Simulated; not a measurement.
Geometry relaxation of SiC

System: SiC (P6₃mc, 4 atoms in the cell).
Method: DFT, r2SCAN, plane-wave PAW, default files, scalar-relativistic, no spin polarisation.

The structure derives from an entry of the Crystallography Open Database. It belongs to a series of runs on one base structure; here: functional r2SCAN, ions relaxed at fixed cell. Figures and captions count atoms from 1; the log counts them from 0 in places.

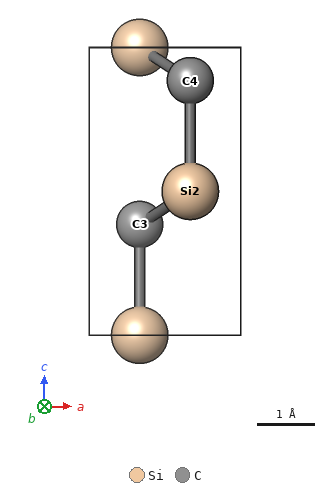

**Figure 1.** The structure as given in the input (ball-and-stick view of the cell of the calculation, along the b axis; atoms are numbered from 1 in the order of the input). Near neighbours in the crystal (not all of them lie inside the picture): Si has 4 C at 1.87 to 1.94 Å; C has 4 Si at 1.87 to 1.94 Å.

**Summary**

```json
{"quantity": "outcome", "value": "converged"}
{"quantity": "space group (tolerance 0.01 Å)", "value": "P6₃mc (186)"}
{"quantity": "electrons treated", "value": "16"}
{"quantity": "free energy", "value": "−1782.6518 eV"}
{"quantity": "Fermi energy", "value": "10.848 eV"}
{"quantity": "gap on the k-point mesh", "value": "2.66 eV"}
{"quantity": "pressure", "value": "−0.09 GPa"}
{"quantity": "final volume", "value": "41.36 Å³"}
{"quantity": "field gradient V_zz (10²¹ V/m²)", "value": "Si 0.37, Si 0.37, C 0.20, C 0.20"}
{"quantity": "largest force (length of the vector) at the end", "value": "0.019 eV/Å"}
{"quantity": "final cell", "value": "a = 3.076 Å, b = 3.076 Å, c = 5.048 Å, α = 90.00°, β = 90.00°, γ = 120.00°"}
{"quantity": "hardware", "value": "1 thread of Arm Neoverse N1, 54 GiB of memory available, shared host"}
{"quantity": "wall time", "value": "61 s"}
{"quantity": "peak memory", "value": "0.49 GiB"}
```

**Remarks**

The program warns: the SCF threshold is looser than advised for the printed stress.

**Input**
```yaml
crystal:
  lattice:
    - [3.076, 0.0, 0.0]
    - [-1.538, 2.663894142, 0.0]
    - [0.0, 0.0, 5.048]
  atoms:
    - { symbol: Si, position: [0.3333333333, 0.6666666667, 0.0] }
    - { symbol: Si, position: [0.6666666667, 0.3333333333, 0.5] }
    - { symbol: C, position: [0.3333333333, 0.6666666667, 0.385] }
    - { symbol: C, position: [0.6666666667, 0.3333333333, 0.885] }
kpoints:
  mp_grid: { grid: [12, 12, 7] }
scf:
  occupations: { method: fermi_dirac, width: 0.01 }
hamiltonian:
  xc: r2scan
  pseudopotentials: { kind: paw }
output:
  forces: true
  stress: true
  populations: true
  efg: { contact_densities: true }
relax:
  f_tol: 0.02
  max_steps: 60
```

Launch command:
```bash
dft run input.yaml --threads 1 --pin off --max-ram 3072MiB --backend cpu --events-out ev --progress --plain --runs-dir out
```

**The program's output**
```
Warning: output.stress: scf.convergence.dr2_threshold = 1e-7 eV (the SCF's general default) is looser than the 4e-10 eV advised for a printed stress (1e-10 eV for each atom of the cell: 4). What an SCF threshold leaves in a stress goes as its square root, and in the free energy as the threshold itself, and one threshold admits the most on a small cell: of the crystals measured, under no hybrid functional and no lock of the moments, on runs that ended without the residual-converged pass, on stresses that held no estimate of that error, the worst erred by over 100 MPa in a component at 1e-7 eV an atom and by under 5 at 1e-10. Every solve of this run answers to scf.convergence.dr2_threshold, and the tensor of one is reported: a single SCF on the reported geometry and on this run's grids (its basis.xc_grid and basis.ecutrho_ratio typed), with scf.convergence.dr2_threshold at 4e-10 eV or tighter, prints it and tightens no other solve. Else set scf.convergence.dr2_threshold to 4e-10 eV or tighter. The threshold is an SCF's pass mark: one that does not reach it within its budget of iterations ends unconverged, or closes short of it on a stop that the run arms, and scf.convergence.dr2_threshold's page says what that costs each kind of run
Engine: dft, aarch64-unknown-linux-gnu
Pseudopotentials: kind: paw
Pseudopotential: Si, paw, valence charge 4, recommended cutoff 500 eV (meta_gga), Si.paw
Pseudopotential: C, paw, valence charge 4, recommended cutoff 500 eV (meta_gga), C.paw
Functional definition: r2SCAN
  parameter k0 = 0.174
  parameter k1 = 0.065
  parameter a1 = 4.9479
  exchange = r2scan_x(k0 = k0, k1 = k1, a1 = a1)
  correlation = r2scan_c
Crystal: 4 atoms, lattice volume = 41.364 Å³
Basis set: ecut = 500 eV, 1099 PW (Γ), exchange–correlation on 96×96×160 points (64 copies of the dense FFT grid, shifted against one another)
Bands: 12, of which v1, the nominal top of the filled ones, is band 8 counted from 1 (7 counted from 0)
Symmetry: 12 space group operations
Space group: P63mc (ITA 186), of the structure as read, at distance tolerance 3.5e-5 Å
k-points: 76 of 1008 (time reversal used)
Non-local potential: Si, projectors of the file, l = 0: 2, l = 1: 2, l = 2: 2
Non-local potential: C, projectors of the file, l = 0: 2, l = 1: 2, l = 2: 1
PAW form: soft (Blöchl's): semilocal exchange-correlation on the pseudo side does not see the compensation charge
PAW frozen core: Si, regenerated for the run's functional (the file was generated under x = pbe(κ = 0.804, μ = 0.2195149727645171), c = pbe(β = 0.06672455060314922))
PAW frozen core: C, regenerated for the run's functional (the file was generated under x = pbe(κ = 0.804, μ = 0.2195149727645171), c = pbe(β = 0.06672455060314922))
PAW one-centre angular grid: Si, 302 points (default); XC on 160 Gauss nodes
PAW one-centre angular grid: C, 302 points (default); XC on 239 of its mesh's 2573 points in the sphere
Initial density: superposition of atomic densities (neutral atoms: chi_scale 0, normalization atom), corrected by the library's trained network
Initial wavefunctions: pseudopotential atomic-orbital guess
Functional: x = r2scan, c = r2scan; τ floored in thin density (d = 2e-4 eV/Å³)
SCF iter   1: F=—  HF=-1782.525452 eV  |F-HF|=—  |Δ(HF+E_count)|=         —  Δρ=5.85e-3  dr2=9.22e-3  dr2_τ=3.92e-1  ethr=1.77e-3  ⟨swp⟩=6.0  Hψ=6418  notcnv=0
preconditioner: auto → none  [insulator: Δε(μ)=2.661 eV  Ē_g=12.752 eV  σ=0.010 eV  W_gap=1.00  n_scr=2 (ndim 8)  ℏωp=23.1 eV  f_vac=0.000  D(μ)=0.00/eV (n_scr^D=0)  ε∞_Penn≈4.3]
SCF iter   2: F=—  HF=-1782.614831 eV  |F-HF|=—  |Δ(HF+E_count)|=   8.94e-2  Δρ=4.02e-3  dr2=3.59e-3  dr2_τ=6.62e-5  ethr=5.76e-5  ⟨swp⟩=3.0  Hψ=2697  notcnv=0
SCF iter   3: F=—  HF=-1782.614733 eV  |F-HF|=—  |Δ(HF+E_count)|=   9.85e-5  Δρ=1.21e-3  dr2=5.31e-4  dr2_τ=1.02e-5  ethr=2.24e-5  ⟨swp⟩=2.1  Hψ=1779  notcnv=0
SCF iter   4: F=—  HF=-1782.614784 eV  |F-HF|=—  |Δ(HF+E_count)|=   5.15e-5  Δρ=1.70e-4  dr2=8.15e-6  dr2_τ=2.34e-6  ethr=3.32e-6  ⟨swp⟩=2.1  Hψ=1787  notcnv=0
iter 5 did not close the SCF: its close was put off for the readings that it lacked (scf_convergence_deferred on its scf_iter line)
SCF iter   5: F=-1782.614783 eV  HF=-1782.614782 eV  |F-HF|=1.95e-7  |Δ(HF+E_count)|=   1.90e-6  Δρ=5.94e-5  dr2=9.28e-7  dr2_τ=3.81e-8  ethr=5.09e-8  ⟨swp⟩=2.0  Hψ=1479  notcnv=0
SCF iter   6: F=-1782.614783 eV  HF=-1782.614783 eV  |F-HF|=1.06e-8  |Δ(HF+E_count)|=   3.10e-7  Δρ=1.82e-5  dr2=8.94e-8  dr2_τ=1.11e-9  ethr=5.80e-9  ⟨swp⟩=1.0  Hψ=2738  notcnv=0
SCF 1 converged in 6 iterations: F = -1782.614783 eV  dr2 = 8.94e-8
  greatest PAW one-centre occupation: 0.659 electrons in one spin orbital (limit 2), on the C atom at site 3 (counted from 0), in its partial waves of l = 0
relax step   1: F+E_penalty+E_count = -1782.61478279 eV  Δ(F+E_penalty+E_count) = +0.000e0 eV  max|allowed force component| = 7.725e-1 eV/Å  Δτ_max = 0.0000 Å  (6 SCF iters, dr2 threshold 1.00e-5 eV, accepted)
Initial density: handed on by an earlier stage of this run
Initial wavefunctions: those handed on with the density
iter 1 solved again at ethr=8.30e-6 eV; its pass at ethr=3.10e-3 eV (dr2=1.33e-3 eV) is discarded
SCF iter   1: F=—  HF=-1782.637264 eV  |F-HF|=—  |Δ(HF+E_count)|=         —  Δρ=1.94e-3  dr2=1.42e-3  dr2_τ=1.56e-3  ethr=8.30e-6  ⟨swp⟩=2.4  Hψ=4428  notcnv=0
preconditioner: auto → none  [insulator: Δε(μ)=2.712 eV  Ē_g=12.748 eV  σ=0.010 eV  W_gap=1.00  n_scr=2 (ndim 8)  ℏωp=23.1 eV  f_vac=0.000  D(μ)=0.00/eV (n_scr^D=0)  ε∞_Penn≈4.3]
SCF iter   2: F=—  HF=-1782.636918 eV  |F-HF|=—  |Δ(HF+E_count)|=   3.46e-4  Δρ=7.02e-4  dr2=1.47e-4  dr2_τ=2.69e-6  ethr=8.30e-6  ⟨swp⟩=2.9  Hψ=1766  notcnv=0
SCF iter   3: F=—  HF=-1782.636911 eV  |F-HF|=—  |Δ(HF+E_count)|=   6.93e-6  Δρ=1.47e-4  dr2=4.10e-6  dr2_τ=1.51e-7  ethr=2.33e-7  ⟨swp⟩=3.1  Hψ=3781  notcnv=0
SCF iter   4: F=-1782.636913 eV  HF=-1782.636914 eV  |F-HF|=4.60e-7  |Δ(HF+E_count)|=   2.97e-6  Δρ=4.24e-5  dr2=7.58e-7  dr2_τ=9.22e-8  ethr=2.56e-8  ⟨swp⟩=4.0  Hψ=2861  notcnv=0
SCF 2 converged in 4 iterations: F = -1782.636913 eV  dr2 = 7.58e-7
  greatest PAW one-centre occupation: 0.659 electrons in one spin orbital (limit 2), on the C atom at site 2 (counted from 0), in its partial waves of l = 0
relax step   2: F+E_penalty+E_count = -1782.63691332 eV  Δ(F+E_penalty+E_count) = -2.213e-2 eV  max|allowed force component| = 5.031e-1 eV/Å  Δτ_max = 0.0086 Å  (4 SCF iters, dr2 threshold 3.73e-5 eV, accepted)
SCF iter   1: F=—  HF=-1782.652799 eV  |F-HF|=—  |Δ(HF+E_count)|=         —  Δρ=3.23e-3  dr2=3.93e-3  dr2_τ=4.16e-3  ethr=2.33e-4  ⟨swp⟩=3.8  Hψ=3537  notcnv=0
preconditioner: auto → none  [insulator: Δε(μ)=2.646 eV  Ē_g=12.748 eV  σ=0.010 eV  W_gap=1.00  n_scr=2 (ndim 8)  ℏωp=23.1 eV  f_vac=0.000  D(μ)=0.00/eV (n_scr^D=0)  ε∞_Penn≈4.3]
SCF iter   2: F=—  HF=-1782.651819 eV  |F-HF|=—  |Δ(HF+E_count)|=   9.79e-4  Δρ=1.15e-3  dr2=3.98e-4  dr2_τ=6.64e-6  ethr=2.46e-5  ⟨swp⟩=3.0  Hψ=2277  notcnv=0
SCF iter   3: F=—  HF=-1782.651794 eV  |F-HF|=—  |Δ(HF+E_count)|=   2.52e-5  Δρ=2.39e-4  dr2=1.04e-5  dr2_τ=2.41e-7  ethr=9.89e-8  ⟨swp⟩=3.6  Hψ=4131  notcnv=0
SCF iter   4: F=-1782.651802 eV  HF=-1782.651802 eV  |F-HF|=2.99e-8  |Δ(HF+E_count)|=   7.52e-6  Δρ=2.22e-5  dr2=1.55e-7  dr2_τ=8.56e-9  ethr=6.51e-8  ⟨swp⟩=4.0  Hψ=2992  notcnv=0
SCF 3 converged in 4 iterations: F = -1782.651802 eV  dr2 = 1.55e-7
relax step   3: F+E_penalty+E_count = -1782.65180181 eV  Δ(F+E_penalty+E_count) = -1.489e-2 eV  max|allowed force component| = 1.897e-2 eV/Å  Δτ_max = 0.0140 Å  (4 SCF iters, dr2 threshold 1.58e-5 eV, accepted)
iter 1 solved again at ethr=9.71e-10 eV; its pass at ethr=3.10e-3 eV (dr2=1.55e-7 eV) is discarded
SCF iter   1: F=—  HF=-1782.651802 eV  |F-HF|=—  |Δ(HF+E_count)|=         —  Δρ=2.22e-5  dr2=1.55e-7  dr2_τ=8.54e-9  ethr=9.71e-10  ⟨swp⟩=1.0  Hψ=3653  notcnv=0
preconditioner: auto → none  [insulator: Δε(μ)=2.662 eV  Ē_g=12.748 eV  σ=0.010 eV  W_gap=1.00  n_scr=2 (ndim 8)  ℏωp=23.1 eV  f_vac=0.000  D(μ)=0.00/eV (n_scr^D=0)  ε∞_Penn≈4.3]
SCF iter   2: F=-1782.651802 eV  HF=-1782.651802 eV  |F-HF|=1.21e-8  |Δ(HF+E_count)|=   4.17e-8  Δρ=1.07e-5  dr2=2.68e-8  dr2_τ=6.35e-10  ethr=6.25e-10  ⟨swp⟩=2.5  Hψ=3458  notcnv=0
SCF 4 converged in 2 iterations: F = -1782.651802 eV  dr2 = 2.68e-8
relax step   4: F+E_penalty+E_count = -1782.65180183 eV  Δ(F+E_penalty+E_count) = -2.300e-8 eV  max|allowed force component| = 1.886e-2 eV/Å  Δτ_max = 0.0000 Å  (2 SCF iters, accepted)
NSCF: frozen V_eff on 76 k-points
the band table was solved once a step of the walk had ended and its energy, with any forces and stress, was formed, with the checks that follow a solve (5864 applications of the Hamiltonian). They found nothing against the state; the energy, forces and stress were not computed again (output.eigenvalues in the input reference)
iter 1 solved again at ethr=1.68e-10 eV; its pass at ethr=3.10e-3 eV (dr2=2.68e-8 eV) is discarded
SCF iter   1: F=—  HF=-1782.651802 eV  |F-HF|=—  |Δ(HF+E_count)|=         —  Δρ=1.07e-5  dr2=2.68e-8  dr2_τ=6.35e-10  ethr=1.68e-10  ⟨swp⟩=1.0  Hψ=5788  notcnv=0
SCF iter   2: F=-1782.651802 eV  HF=-1782.651802 eV  |F-HF|=4.37e-9  |Δ(HF+E_count)|=   1.01e-8  Δρ=5.62e-6  dr2=6.48e-9  dr2_τ=1.29e-10  ethr=1.68e-10  ⟨swp⟩=3.5  Hψ=2550  notcnv=0
SCF 5 converged in 2 iterations: F = -1782.651802 eV  dr2 = 6.48e-9
```

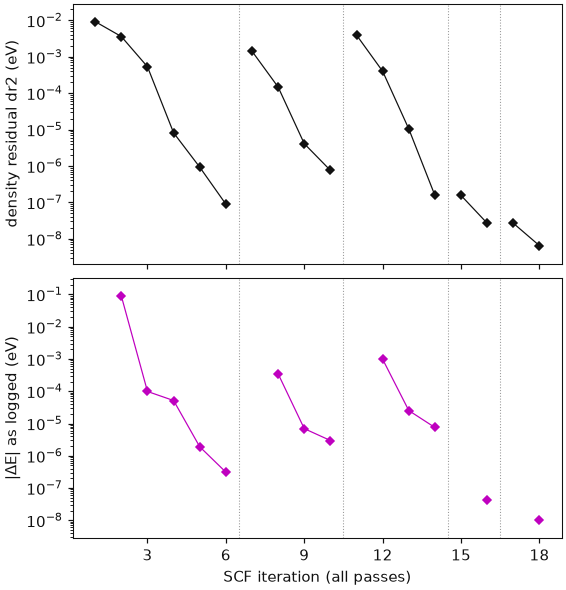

**Figure 2.** Convergence of the self-consistent field: density residual dr2 and size of the energy change against the SCF iteration. Dotted lines part the SCF passes that the log prints in full.

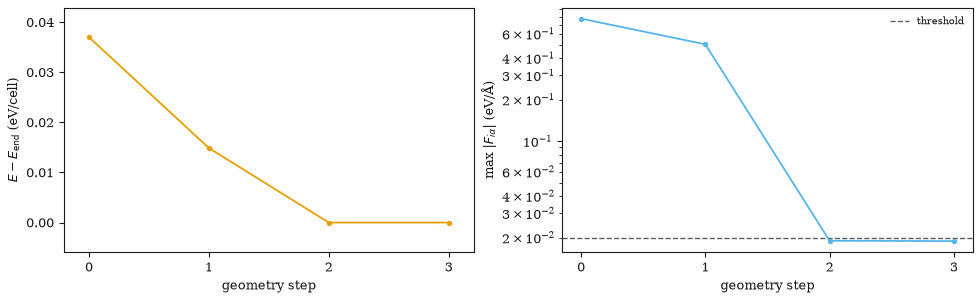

**Figure 3.** Progress of the relaxation, step by step (the first geometry is step 0 here and step 1 in the log).

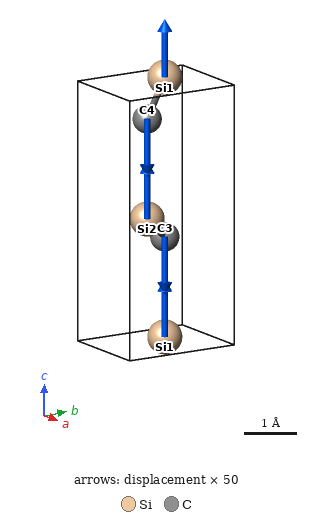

**Figure 4.** The starting structure with the displacements as blue arrows, magnified 50 times (ball-and-stick view of the cell of the calculation, seen slightly off an axis). The largest moves, 0.023 Å, are those of Si1, Si2, C3 and C4. Largest moves by element: C 0.023 Å, Si 0.023 Å. The lattice vectors keep their values. Distances before and after: Si1–C3 1.943 → 1.898 Å, Si1–C4 1.868 → 1.883 Å. The space group stays P6_3mc (No. 186). After 3 geometry steps the energy has fallen by 37.0 meV per cell of the calculation. The largest force component goes from 0.77 to 0.019 eV/Å. (Atoms are counted from 1 in the order of the input.)

```
NSCF: frozen V_eff on 76 k-points
the band table was solved once a step of the walk had ended and its energy, with any forces and stress, was formed, with the checks that follow a solve (6237 applications of the Hamiltonian). They found nothing against the state; the energy, forces and stress were not computed again (output.eigenvalues in the input reference)
SCF converged after 2 iterations
Free energy (F): -1782.651802 eV
Harris-Foulkes:  -1782.651802 eV  (|F-HF|=4.37e-9)
Internal energy: -1782.651802 eV  (E = F + TS)
E sigma→0 (E₀):  -1782.651802 eV
Fermi energy:    10.847781 eV
--- Per-component energies (eV) ---
  E_band       = 51.110387
  E_kinetic    = 272.181124
  E_local      = -209.019556  (includes V_loc(G=0)·N_el)
  E_nonlocal   = 100.671505
  E_hartree    = 65.881260
  E_xc         = -202.768549
  E_vxc        = -237.357776  (∫ρ·V_xc dr)
  E_paw        = -1240.564946  (= ΣΔE_a)
  E_vpaw       = -18.269161  (= ΣTr[D̂ρ^β])
  E_aug_tail   = 0.000016  (compensation charges beyond the density's cutoff)
  E_vtau       = 11.141717  (kinetic-family band-sum trace: ∫τ·v_τ [+ j·A + Jᵃ·Aᵃ] dr)
  E_ewald      = -568.830243
  E_core_change = -0.202413  (= ΣΔE_core)
  E_smearing   = -0.000000  (= −TS)
  E_closure    = 0.000000  (closes the sum)
  Σ components = -1782.651802   (vs F -1782.651802, Δ=0.00e0)
--- Forces (eV/Å), atoms counted from 1 ---
  atom   1  Si     0.00000000    -0.00000000     0.01883758
  atom   2  Si     0.00000000     0.00000000     0.01883758
  atom   3  C      0.00000000    -0.00000000    -0.01884724
  atom   4  C      0.00000000     0.00000000    -0.01884724
  max |Σ_I F_I| component: 1.93e-5 eV/Å
--- Stress (GPa, compression-positive) ---
       -0.099764       0.000000       0.000000
        0.000000      -0.099764       0.000000
        0.000000       0.000000      -0.064712
  P = ⅓ Tr σ = -0.0881 GPa (-0.881 kbar)
--- PAW observables at the nuclei: V_zz in 10²¹ V/m², potentials from the cell's mean, atoms counted from 1 ---
  atom   1  Si V_zz =    +0.369058   η = 0.0000   by run symmetry: allowed
            electrostatic potential = -1361.545346 V   contact ρ = 12785.576395 e/Å³
  atom   2  Si V_zz =    +0.369058   η = 0.0000   by run symmetry: allowed
            electrostatic potential = -1361.545346 V   contact ρ = 12785.576395 e/Å³
  atom   3  C  V_zz =    +0.197284   η = 0.0000   by run symmetry: allowed
            electrostatic potential = -418.571912 V   contact ρ = 864.559000 e/Å³
  atom   4  C  V_zz =    +0.197284   η = 0.0000   by run symmetry: allowed
            electrostatic potential = -418.571912 V   contact ρ = 864.559000 e/Å³
--- Band table (eV; the first three rows and the last of 76) ---
  k-point 0: bands = ["-6.8314", "-3.2047", "0.5343", "8.1338", "8.1338", "9.4157", "9.5168", "9.5168", "14.8770", "16.2689", "16.7060", "16.7060"]
  k-point 1: bands = ["-6.7279", "-3.6126", "1.1117", "8.1926", "8.1926", "8.8375", "9.4368", "9.4368", "14.9727", "16.7106", "16.7364", "16.7364"]
  k-point 2: bands = ["-6.4200", "-4.4226", "2.4223", "7.4608", "8.3619", "8.3619", "9.2199", "9.2199", "15.2559", "16.8730", "16.8730", "16.9821"]
  k-point 75: bands = ["-1.9945", "-1.9945", "1.5825", "1.5825", "3.4075", "4.0118", "7.5933", "7.5933", "15.2524", "15.2524", "15.2945", "16.8111"]
--- Relaxed structure (4 steps of the walk, 4 accepted, 0 SCFs on fresh bases) ---
  F+E_penalty+E_count = -1782.65180183 eV   max|allowed force component| = 1.886e-2 eV/Å
  atoms:
    - { symbol: Si, position: [0.3333333333333333, 0.6666666666666666, 0.004485048536778586] }
    - { symbol: Si, position: [0.6666666666666666, 0.3333333333333333, 0.5044850485367786] }
    - { symbol: C, position: [0.3333333333333333, 0.6666666666666666, 0.3805149514632214] }
    - { symbol: C, position: [0.6666666666666666, 0.3333333333333333, 0.8805149514632213] }
--- Löwdin populations: 4 sites ---
  site symbol       q [e]
     0     Si      2.8769
     1     Si      2.8769
     2      C      5.0391
     3      C      5.0391
  spilling = 0.010505 (of n_electrons = 16.000000)
```

**File populations.tsv**
```
# site	symbol	l	j	q
# orbitals = lowdin
# n_electrons = 16.000000
# spilling = 0.010505
0	Si	0_3S	-	0.885729
0	Si	1_3P	-	1.991151
1	Si	0_3S	-	0.885729
1	Si	1_3P	-	1.991151
2	C	0_2S	-	1.172703
2	C	1_2P	-	3.866380
3	C	0_2S	-	1.172703
3	C	1_2P	-	3.866380
```

**Trajectory as extended XYZ (Å, eV, eV/Å), 4 frames, from step=1 to step=4**
```
4
Lattice="3.0760 0.0000 0.0000 -1.5380 2.6639 0.0000 0.0000 0.0000 5.0480" Properties=species:S:1:pos:R:3:forces:R:3 step=1 energy=-1782.61478
Si    0.0000    1.7759    0.0000    0.0000   0.0000   0.7725
Si    1.5380    0.8880    2.5240    0.0000   0.0000   0.7725
C     0.0000    1.7759    1.9435    0.0000   0.0000  -0.7725
C     1.5380    0.8880    4.4675    0.0000   0.0000  -0.7725
4
Lattice="3.0760 0.0000 0.0000 -1.5380 2.6639 0.0000 0.0000 0.0000 5.0480" Properties=species:S:1:pos:R:3:forces:R:3 step=2 energy=-1782.63691
Si    0.0000    1.7759    0.0086    0.0000   0.0000   0.5030
Si    1.5380    0.8880    2.5326    0.0000   0.0000   0.5030
C     0.0000    1.7759    1.9348    0.0000   0.0000  -0.5032
C     1.5380    0.8880    4.4588    0.0000   0.0000  -0.5032
4
Lattice="3.0760 0.0000 0.0000 -1.5380 2.6639 0.0000 0.0000 0.0000 5.0480" Properties=species:S:1:pos:R:3:forces:R:3 step=3 energy=-1782.65180
Si    0.0000    1.7759    0.0226    0.0000   0.0000   0.0188
Si    1.5380    0.8880    2.5466    0.0000   0.0000   0.0188
C     0.0000    1.7759    1.9208    0.0000   0.0000  -0.0191
C     1.5380    0.8880    4.4448    0.0000   0.0000  -0.0191
4
Lattice="3.0760 0.0000 0.0000 -1.5380 2.6639 0.0000 0.0000 0.0000 5.0480" Properties=species:S:1:pos:R:3:forces:R:3 step=4 energy=-1782.65180
Si    0.0000    1.7759    0.0226    0.0000   0.0000   0.0188
Si    1.5380    0.8880    2.5466    0.0000   0.0000   0.0188
C     0.0000    1.7759    1.9208    0.0000   0.0000  -0.0189
C     1.5380    0.8880    4.4448    0.0000   0.0000  -0.0189
```
